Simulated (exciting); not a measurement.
# NaCl: the Cl L₂,₃ edge from the Bethe–Salpeter equation, part 3 of 3

Wanted: the near-edge spectrum and the bound core excitons at the Cl L₂,₃ edge of NaCl.

exciting sodium; X-ray absorption, core-level Bethe-Salpeter equation, exchange and statically screened direct term, Tamm-Dancoff, all-electron LAPW+lo PBEsol.

So far. Step 6 (Exchange alone): Maxima (height): 6.7 eV (0.40), 12.1 eV (0.77), 13.9 eV (0.84) and 18.0 eV (0.84); the curve is highest at the end of the window. Against the independent-particle run the r.m.s. difference is 4 %. Step 7 (Direct term alone): Maxima (height): 0.6 eV (1.02), 2.4 eV (0.88), 7.2 eV (0.89), 8.7 eV (1.00) and 10.3 eV (0.83); 5 lower ones aren't listed. Against the singlet run the r.m.s. difference is 4 %. The highest maximum lies at 0.6 eV (1.02), against 8.8 eV (1.00).

The database entry behind the starting cell differs from later determinations by our own check (an axis about 0.4 % short against later determinations), so it need not match the best structure at ambient conditions.

### 9. Coarser mesh

Changed against the first singlet run: k mesh from 4×4×4 to 2×2×2.

File input.xml:

```
<input>
  <title>NaCl</title>
  <structure speciespath="." autormt="false" epslat="1.0e-5">
    <crystal>
      <basevect>0.0000000000 5.3101304092 5.3101304092</basevect>
      <basevect>5.3101304092 0.0000000000 5.3101304092</basevect>
      <basevect>5.3101304092 5.3101304092 0.0000000000</basevect>
    </crystal>
    <species speciesfile="Cl.xml" rmt="2.300">
      <atom coord="0.5000000000 0.5000000000 0.5000000000"/>
    </species>
    <species speciesfile="Na.xml" rmt="2.300">
      <atom coord="0.0000000000 0.0000000000 0.0000000000"/>
    </species>
  </structure>
  <groundstate do="skip" xctype="GGA_PBE_SOL" ngridk="4 4 4" rgkmax="7" gmaxvr="14" nempty="8" swidth="0.001" maxscl="100" epsengy="1e-5"/>
  <xs xstype="BSE" ngridk="2 2 2" ngridq="2 2 2" vkloff="0.097 0.273 0.493" rgkmax="7" nempty="22" gqmax="3" lmaxapwwf="5" lmaxemat="3" broad="0.01654" tevout="true">
    <energywindow intv="6.416 8.095" points="456"/>
    <screening screentype="full" nempty="39"/>
    <BSE xas="true" xasspecies="1" xasatom="1" xasedge="L23" bsetype="singlet" nstlxas="1 18"/>
    <qpointset>
      <qpoint>0 0 0</qpoint>
    </qpointset>
    <plan>
      <doonly task="xsgeneigvec"/>
      <doonly task="writepmatxs"/>
      <doonly task="scrgeneigvec"/>
      <doonly task="scrwritepmat"/>
      <doonly task="screen"/>
      <doonly task="scrcoulint"/>
    </plan>
  </xs>
</input>
```

File input.xml for the exchange start (cutoff and plan only):

```
  gqmax="2.5"
  <plan>
    <doonly task="exccoulint"/>
  </plan>
```

File input.xml for the last start (plan only):

```
  <plan>
    <doonly task="bse"/>
  </plan>
```

Run with:

```console
OMP_NUM_THREADS=1 mpirun -n 4 exciting
OMP_NUM_THREADS=1 mpirun -n 4 exciting
OMP_NUM_THREADS=4 exciting
```

Numbers of over 12 decimals in the logs are rounded to 6 here.

What it wrote:

```text
| EXCITING SODIUM started for task xsgeneigvec ( 301)                          =
One-shot GS runs for BSE calculations
One-shot GS runs for k+qmt/2 grids
Info(xsgeneigvec): Generating eigenvectors for Q-point      1
Info(xsgeneigvec): Generation of eigenvectors finished
| EXCITING SODIUM started for task writepmatxs ( 320)                          =
Info(writepmatxs): Momentum matrix elements finished
| EXCITING SODIUM started for task scrgeneigvec ( 401)                         =
One-shot GS runs for BSE calculations
One-shot GS runs for k+qmt/2 grids
[...]
Info(setup_bse_block): Setting up RR part of hamiltonian
Info(setup_bse_block): Singlet spin state
Info(bse): Diagonalizing RR Hamiltonian (TDA)
Info(bse): Invoking Lapack routine ZHEEVR
       864 eigen solutions found in the interval:
         i1=       1 i2=     864
Info(bse): Writing excition energies and oscillator strengths to text file.
Info(makespectrum_dist): Making spectrum using formula for coupling with time reversed AR basis.
Info(makespectrum_dist): Using formalism for vanishing momentum transfer.
Info(writederived): Writing quantities derived from the macroscopic dielectric function.
Info(bselauncher): Spectrum finished for iqmt=  1
Info(bselauncher): All done for BSE type singlet
```

Wall time 56 s (4 MPI ranks of Arm Neoverse V1, shared host).

These settings are cheaper. Against the singlet run the r.m.s. difference is 14 %. The highest maximum lies at 8.2 eV (0.99), against 8.8 eV (1.00). The first bright state moves from -1.36 to -1.47 eV. The lowest bare transition of this run lies at 1.31 eV, against 0.40. A coarse mesh samples few band energies, and it inflates the long-range part of the attraction.

```
E (eV)  first run  this run
  -4.0       0.03      0.03
  -3.0       0.04      0.04
  -2.0       0.10      0.11
  -1.0       0.20      0.18
   0.0       0.43      0.45
   1.0       0.81      0.70
   2.0       0.68      0.74
   3.0       0.74      0.70
   4.0       0.60      0.73
   5.0       0.64      0.50
   6.0       0.62      0.68
   7.0       0.84      0.82
   8.0       0.84      0.95
   9.0       0.98      0.81
  10.0       0.83      0.80
  11.0       0.73      0.80
  12.0       0.70      0.77
  13.0       0.64      0.73
  14.0       0.60      0.62
  15.0       0.61      0.64
  16.0       0.68      0.57
  17.0       0.61      0.68
  18.0       0.60      0.59
  19.0       0.49      0.59
```

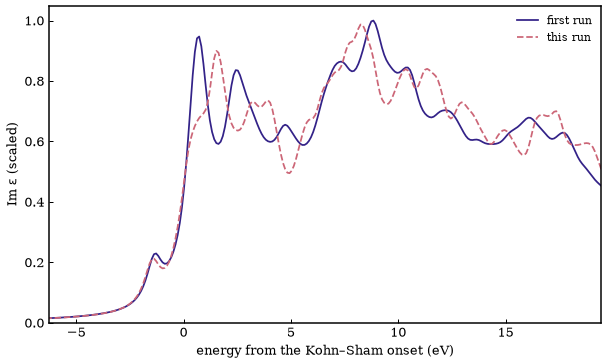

This run beside the first singlet run.

### 10. From independent particles to the full kernel

```
      level  curve passes 0.15 (eV)  highest maximum (eV)  its height
         IP                     2.5                  13.8        0.87
        RPA                     2.6                  13.9        0.84
direct only                    -1.8                   0.6        1.02
    singlet                    -1.7                   8.8        1.00
```

```
E (eV)    IP   RPA  direct only  singlet
  -4.0  0.01  0.01         0.03     0.03
  -3.0  0.01  0.01         0.05     0.04
  -2.0  0.01  0.01         0.11     0.10
  -1.0  0.02  0.02         0.22     0.20
   0.0  0.03  0.03         0.48     0.43
   1.0  0.05  0.05         0.85     0.81
   2.0  0.11  0.10         0.72     0.68
   3.0  0.19  0.18         0.76     0.74
   4.0  0.23  0.22         0.62     0.60
   5.0  0.31  0.29         0.66     0.64
   6.0  0.35  0.33         0.65     0.62
   7.0  0.41  0.39         0.87     0.84
   8.0  0.41  0.39         0.86     0.84
   9.0  0.49  0.46         0.97     0.98
  10.0  0.53  0.50         0.82     0.83
  11.0  0.66  0.62         0.71     0.73
  12.0  0.80  0.77         0.68     0.70
  13.0  0.80  0.76         0.62     0.64
  14.0  0.86  0.84         0.58     0.60
  15.0  0.80  0.79         0.60     0.61
  16.0  0.73  0.73         0.65     0.68
  17.0  0.77  0.76         0.59     0.61
  18.0  0.85  0.84         0.57     0.60
  19.0  0.91  0.91         0.46     0.49
```

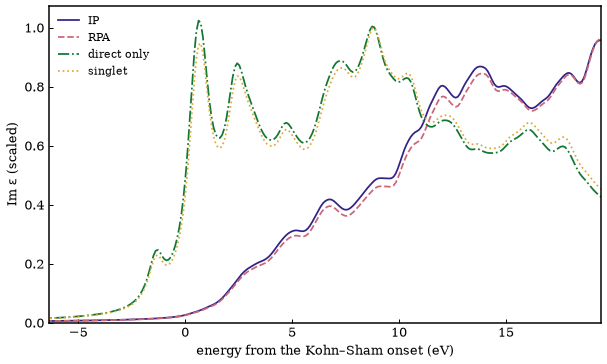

The spectrum at each level.

### 11. Summary of results

```
absorber and edge   : Cl L₂,₃, atom 1
surroundings        : 6 Na at 2.81 Å (octahedral, site symmetry m-3m)
first bright state  : -1.36 eV from the Kohn–Sham onset, on this mesh
highest maximum     : 8.8 eV
cost of the BSE run : 10 min on 4 MPI ranks of Arm Neoverse V1, shared host; the last task ran on as many threads
```

Is a core exciton bound? Yes on this mesh: the first bright state (over 5 % of the brightest) lies at -1.36 eV from the Kohn–Sham onset and at -1.76 eV from the lowest bare transition of its own mesh. Changing the half width (eV) from 0.45 to 1.35 alters the spectrum by 14 % r.m.s. Exchange alone changes the independent-particle spectrum by 4 % r.m.s. Leaving exchange out of the full kernel changes the spectrum by 4 % r.m.s. A mesh of 64 points doesn't converge binding energies, and fine structure above the first lines is partly noise of the mesh. The kernel cutoff is low for a compact core orbital, so the effect of exchange is a lower bound. The zero comes from the unshifted 4×4×4 ground-state mesh; it is exact only where the band minimum lies on that mesh. The conduction states carry no spin here, so the exchange coupling to the spinor core hole is only partly held. The Kohn–Sham onset, 187 eV, is no photon energy: the scale needs a rigid shift. Bands and screening come from semilocal DFT, whose small gap overscreens. Vibrations and energy-dependent lifetimes are left out. The structure is a published determination, not relaxed.

[Banner, clock and machine lines of the logs are left out without a mark of their own.]

[Logs are printed without paths, hosts, clocks, repeated set-up lines and the standing remarks that a program may print on its own settings, such as how far it seeks lower states.]

[Hosts, paths, dates, database ids (printed as entryN), source tags and the programs' standing remarks are cut or masked in the printed files.]
